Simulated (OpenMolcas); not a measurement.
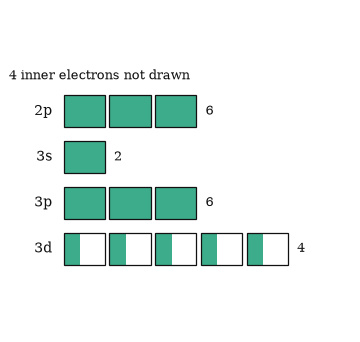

*The outer shells of the leading configuration of the lowest level: a box for each of the 2l + 1 orbitals, shaded by the share of the shell that is filled, with the electron count at the right.*

# Multiconfigurational calculation, with input and output: Fe⁴⁺

Fe⁴⁺, among 6 point charges of −1 e at 1.73 Å, octahedron (Oh), whose field is part of the energies. Computed at this level: state-averaged SS-CASPT2, IPEA shift 0.25, imaginary shift 0.1 hartree, closed shells 3s 3p correlated, active space 4 electrons in the shell 3d, basis ANO-RCC-VDZP, DKH2 scalar Hamiltonian, spin-orbit coupling by RASSI with atomic mean-field integrals (OpenMolcas).

## Key numbers

| quantity | value |
| --- | --- |
| outcome | converged; degenerate states are split by up to 213 cm⁻¹ |
| energy of the lowest spin-free term | −1275.07667 hartree |
| energy of the lowest spin-orbit level | −1275.07787 hartree |
| CASPT2 correlation energy | −0.2301 hartree |
| largest spread among components of a term | 212.9 cm⁻¹ |
| lowest reference weight | 0.957 |
| hardware | 1 CPU thread, shared host |
| wall time | 5.1 s |

## Notes

The components of ³T1, which symmetry makes degenerate, are split by 213 cm⁻¹ in CASPT2, and those of 15 more by over 50 cm⁻¹. This is an artefact; the levels of such states rest on averages and are uncertain by about as much. Limits: orbital doublet at a regular site, Jahn-Teller distortion not allowed for; point charges lack covalency, field too small at true ligand charges; small active space favours high spin, ground spin may be wrong.

## The input
```
&GATEWAY
Coord
1

Fe 0.0 0.0 0.0
Basis=ANO-RCC-VDZP
Group=XYZ
NoMove
AngMom=0.0 0.0 0.0
AMFI
XField
3 Angstrom 0
1.730000 0.000000 0.000000 -1.000000
0.000000 1.730000 0.000000 -1.000000
0.000000 0.000000 1.730000 -1.000000
&SEWARD
&RASSCF
FileOrb=start.orb
Symmetry=1
Spin=5
nActEl=4 0 0
Inactive=3 6
Ras2=5 0
CIRoot=5 5 1
SDav=5
CIMx=300
Iter=120 100
PrWF=0.3
OrbListing=Nothing
MaxOrb=0
>>> COPY $Project.JobIph JOB001
&RASSCF
FileOrb=start.orb
Symmetry=1
Spin=3
nActEl=4 0 0
Inactive=3 6
Ras2=5 0
CIRoot=45 45 1
SDav=45
CIMx=300
Iter=120 100
PrWF=0.3
OrbListing=Nothing
MaxOrb=0
>>> COPY $Project.JobIph JOB002
&RASSCF
FileOrb=start.orb
Symmetry=1
Spin=1
nActEl=4 0 0
Inactive=3 6
Ras2=5 0
CIRoot=50 50 1
SDav=50
CIMx=300
Iter=120 100
PrWF=0.3
OrbListing=Nothing
MaxOrb=0
>>> COPY $Project.JobIph JOB003
&RASSI
NrOfJobIphs=3 5 45 50
1 2 3 4 5
1 2 3 4 5 6 7 8 9 10 11 12 13 14 15 16 17 18 19 20 21 22 23 24 25 26 27
28 29 30 31 32 33 34 35 36 37 38 39 40 41 42 43 44 45
1 2 3 4 5 6 7 8 9 10 11 12 13 14 15 16 17 18 19 20 21 22 23 24 25 26 27
28 29 30 31 32 33 34 35 36 37 38 39 40 41 42 43 44 45 46 47 48 49 50
IphNames
JOB001
JOB002
JOB003
EJob
SpinOrbit
DIPRint=1.0
SOCoupling=1000.0
Subsets=2
Property=9
'ANGMOM' 1 'ANGMOM' 2 'ANGMOM' 3 'MLTPL  1' 1 'MLTPL  1' 2 'MLTPL  1' 3
'AMFI' 1 'AMFI' 2 'AMFI' 3
SOProperty=3
'ANGMOM' 1 'ANGMOM' 2 'ANGMOM' 3
>>> COPY JOB001 $Project.JobIph
&CASPT2
Multistate=5 1 2 3 4 5
NoMult
Frozen=2 3
IPEA=0.25
Imaginary=0.1
MaxIter=60
WThr=0.0 0.3 0.05
PrWF=0.5
NoMix
>>> COPY JOB002 $Project.JobIph
&CASPT2
Multistate=45 1 2 3 4 5 6 7 8 9 10 11 12 13 14 15 16 17 18 19 20 21 22
23 24 25 26 27 28 29 30 31 32 33 34 35 36 37 38 39 40 41 42 43 44 45
NoMult
Frozen=2 3
IPEA=0.25
Imaginary=0.1
MaxIter=60
WThr=0.0 0.3 0.05
PrWF=0.5
NoMix
>>> COPY JOB003 $Project.JobIph
&CASPT2
Multistate=50 1 2 3 4 5 6 7 8 9 10 11 12 13 14 15 16 17 18 19 20 21 22
23 24 25 26 27 28 29 30 31 32 33 34 35 36 37 38 39 40 41 42 43 44 45 46
47 48 49 50
NoMult
Frozen=2 3
IPEA=0.25
Imaginary=0.1
MaxIter=60
WThr=0.0 0.3 0.05
PrWF=0.5
NoMix
```

The file start.orb holds starting orbitals from an earlier step. A driver script formed the levels outside the program, from RASSI's spin-orbit matrix and the CASPT2 energies (for multi-state variants, the effective Hamiltonian), averaged over the components of each term or state. The log and the time are those of the CASPT2 step.

Command:
```bash
OMP_NUM_THREADS=1 MOLCAS_MEM=1689 MOLCAS_PROJECT=a pymolcas a.inp > a.log  # once for each step of the input, in one work folder
```

## The program's output (extracts)
```
--- CASPT2 ---
Orbital specifications:
      -----------------------

      Symmetry species                           1   2
                                                ag  au
      Frozen orbitals                            2   3
      Inactive orbitals                          1   3
      Active orbitals                            5   0
      Secondary orbitals                         7  13
      Deleted orbitals                           0   0
      Number of basis functions                 15  19
Type of calculation                        SS-CASPT2
      Fock operator                              state-specific
      IPEA shift                                 0.25
      Real shift                                 0.00
      Imaginary shift                            0.10
      The input orbitals will be transformed to quasi-canonical
Reference energy:       -1274.8465550580
      E2 (Non-variational):      -0.2300321387
      Shift correction:          -0.0000480288
      E2 (Variational):          -0.2300801674
      Total energy:           -1275.0766352254
      Residual norm:              0.0000002420
      Reference weight:           0.96920
      Contributions to the CASPT2 correlation energy
      Active & Virtual Only:         -0.0249265717
      One Inactive Excited:          -0.1142064530
      Two Inactive Excited:          -0.0908991140
Reference energy:       -1274.8465550580
      E2 (Non-variational):      -0.2300955559
      Shift correction:          -0.0000481194
      E2 (Variational):          -0.2301436753
      Total energy:           -1275.0766987333
      Residual norm:              0.0000002416
      Reference weight:           0.96918
      Contributions to the CASPT2 correlation energy
      Active & Virtual Only:         -0.0249263003
      One Inactive Excited:          -0.1142718693
      Two Inactive Excited:          -0.0908973863
::    CASPT2 Root  1     Total energy:  -1275.07663523
::    CASPT2 Root  2     Total energy:  -1275.07669873
::    CASPT2 Root  3     Total energy:  -1275.06632168
::    CASPT2 Root  4     Total energy:  -1275.06632168
::    CASPT2 Root  5     Total energy:  -1275.06631928
--- CASPT2 ---
Orbital specifications:
      -----------------------

      Symmetry species                           1   2
                                                ag  au
      Frozen orbitals                            2   3
      Inactive orbitals                          1   3
      Active orbitals                            5   0
      Secondary orbitals                         7  13
      Deleted orbitals                           0   0
      Number of basis functions                 15  19
Type of calculation                        SS-CASPT2
      Fock operator                              state-specific
      IPEA shift                                 0.25
      Real shift                                 0.00
      Imaginary shift                            0.10
      The input orbitals will be transformed to quasi-canonical
Reference energy:       -1274.7277814138
      E2 (Non-variational):      -0.2311372535
      Shift correction:          -0.0000510254
      E2 (Variational):          -0.2311882789
      Total energy:           -1274.9589696927
      Residual norm:              0.0000001006
      Reference weight:           0.96884
      Contributions to the CASPT2 correlation energy
      Active & Virtual Only:         -0.0240750518
      One Inactive Excited:          -0.1205482646
      Two Inactive Excited:          -0.0865139370
Reference energy:       -1274.7277814138
      E2 (Non-variational):      -0.2311369399
      Shift correction:          -0.0000510286
      E2 (Variational):          -0.2311879685
      Total energy:           -1274.9589693823
      Residual norm:              0.0000001006
      Reference weight:           0.96884
      Contributions to the CASPT2 correlation energy
      Active & Virtual Only:         -0.0240742807
      One Inactive Excited:          -0.1205484722
      Two Inactive Excited:          -0.0865141871
::    CASPT2 Root  1     Total energy:  -1274.95896969
::    CASPT2 Root  2     Total energy:  -1274.95896938
::    CASPT2 Root  3     Total energy:  -1274.95897163
::    CASPT2 Root  4     Total energy:  -1274.95576816
::    CASPT2 Root  5     Total energy:  -1274.95605680
::    CASPT2 Root  6     Total energy:  -1274.95169173
::    CASPT2 Root  7     Total energy:  -1274.95180119
::    CASPT2 Root  8     Total energy:  -1274.95178619
::    CASPT2 Root  9     Total energy:  -1274.95341544
::    CASPT2 Root 10     Total energy:  -1274.95345659
::    CASPT2 Root 11     Total energy:  -1274.95345660
::    CASPT2 Root 12     Total energy:  -1274.94856603
::    CASPT2 Root 13     Total energy:  -1274.94865699
::    CASPT2 Root 14     Total energy:  -1274.94832128
::    CASPT2 Root 15     Total energy:  -1274.94858893
::    CASPT2 Root 16     Total energy:  -1274.94258395
::    CASPT2 Root 17     Total energy:  -1274.94287206
::    CASPT2 Root 18     Total energy:  -1274.94282560
::    CASPT2 Root 19     Total energy:  -1274.93540606
::    CASPT2 Root 20     Total energy:  -1274.93039292
::    CASPT2 Root 21     Total energy:  -1274.93030826
::    CASPT2 Root 22     Total energy:  -1274.93034224
::    CASPT2 Root 23     Total energy:  -1274.92954817
::    CASPT2 Root 24     Total energy:  -1274.92954943
::    CASPT2 Root 25     Total energy:  -1274.92955512
::    CASPT2 Root 26     Total energy:  -1274.92945891
::    CASPT2 Root 27     Total energy:  -1274.92919297
::    CASPT2 Root 28     Total energy:  -1274.92068109
::    CASPT2 Root 29     Total energy:  -1274.92067313
::    CASPT2 Root 30     Total energy:  -1274.92067073
--- CASPT2 ---
Orbital specifications:
      -----------------------

      Symmetry species                           1   2
                                                ag  au
      Frozen orbitals                            2   3
      Inactive orbitals                          1   3
      Active orbitals                            5   0
      Secondary orbitals                         7  13
      Deleted orbitals                           0   0
      Number of basis functions                 15  19
Type of calculation                        SS-CASPT2
      Fock operator                              state-specific
      IPEA shift                                 0.25
      Real shift                                 0.00
      Imaginary shift                            0.10
      The input orbitals will be transformed to quasi-canonical
Reference energy:       -1274.6677930520
      E2 (Non-variational):      -0.2327266525
      Shift correction:          -0.0000515156
      E2 (Variational):          -0.2327781681
      Total energy:           -1274.9005712200
      Residual norm:              0.0000000672
      Reference weight:           0.96851
      Contributions to the CASPT2 correlation energy
      Active & Virtual Only:         -0.0226106710
      One Inactive Excited:          -0.1272869369
      Two Inactive Excited:          -0.0828290446
Reference energy:       -1274.6677930520
      E2 (Non-variational):      -0.2325018444
      Shift correction:          -0.0000513084
      E2 (Variational):          -0.2325531527
      Total energy:           -1274.9003462047
      Residual norm:              0.0000000691
      Reference weight:           0.96858
      Contributions to the CASPT2 correlation energy
      Active & Virtual Only:         -0.0225684993
      One Inactive Excited:          -0.1271672758
      Two Inactive Excited:          -0.0827660693
::    CASPT2 Root  1     Total energy:  -1274.90057122
::    CASPT2 Root  2     Total energy:  -1274.90034620
::    CASPT2 Root  3     Total energy:  -1274.90033313
::    CASPT2 Root  4     Total energy:  -1274.90060135
::    CASPT2 Root  5     Total energy:  -1274.90005353
::    CASPT2 Root  6     Total energy:  -1274.89682905
::    CASPT2 Root  7     Total energy:  -1274.90028281
::    CASPT2 Root  8     Total energy:  -1274.89994902
::    CASPT2 Root  9     Total energy:  -1274.90019600
::    CASPT2 Root 10     Total energy:  -1274.89766920
::    CASPT2 Root 11     Total energy:  -1274.89534764
::    CASPT2 Root 12     Total energy:  -1274.89556272
::    CASPT2 Root 13     Total energy:  -1274.89558434
::    CASPT2 Root 14     Total energy:  -1274.88983473
::    CASPT2 Root 15     Total energy:  -1274.88980155
::    CASPT2 Root 16     Total energy:  -1274.88961983
::    CASPT2 Root 17     Total energy:  -1274.89188047
::    CASPT2 Root 18     Total energy:  -1274.89197217
::    CASPT2 Root 19     Total energy:  -1274.87819219
::    CASPT2 Root 20     Total energy:  -1274.87872375
::    CASPT2 Root 21     Total energy:  -1274.87898611
::    CASPT2 Root 22     Total energy:  -1274.87916328
::    CASPT2 Root 23     Total energy:  -1274.87440059
::    CASPT2 Root 24     Total energy:  -1274.85658949
::    CASPT2 Root 25     Total energy:  -1274.85618101
::    CASPT2 Root 26     Total energy:  -1274.84321547
::    CASPT2 Root 27     Total energy:  -1274.84319273
::    CASPT2 Root 28     Total energy:  -1274.84305206
::    CASPT2 Root 29     Total energy:  -1274.81878460
::    CASPT2 Root 30     Total energy:  -1274.81941533
```

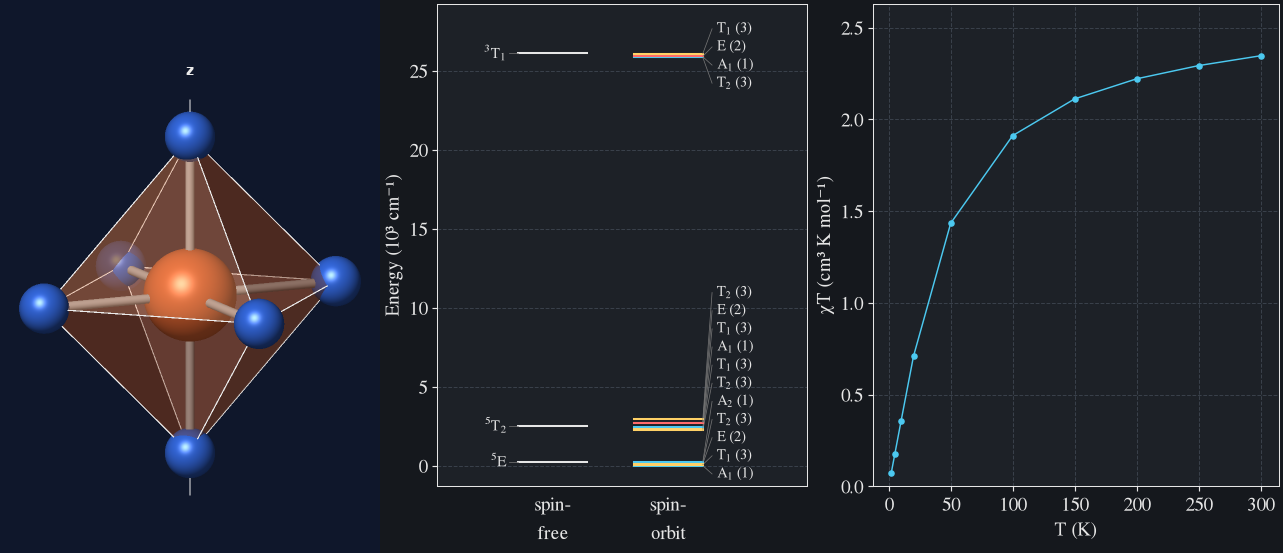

*Fe⁴⁺ (3d⁴) among 6 point charges of −1 e at 1.73 Å, arranged as: octahedron (Oh), with its levels and susceptibility. Labels give the representation in O, Td, D4 or D3 as the site allows (double group for half-integer spin) where it could be assigned and, in brackets, the degeneracy; spin-free states, where drawn, share the zero of the spin-orbit levels. Powder susceptibility by Van Vleck's formula.*

The ground level is A₁, non-degenerate, 100 % from states of spin multiplicity 5. The next level lies at 68 cm⁻¹ (T₁). The lowest spin-free state is ⁵E, from the free-ion D term; of the same spin there follows at 2,270 cm⁻¹ (⁵T₂) above it. χT is 0.0714 cm³ K mol⁻¹ at 2 K and 2.35 at 300 K, an effective moment of 4.33 μB.
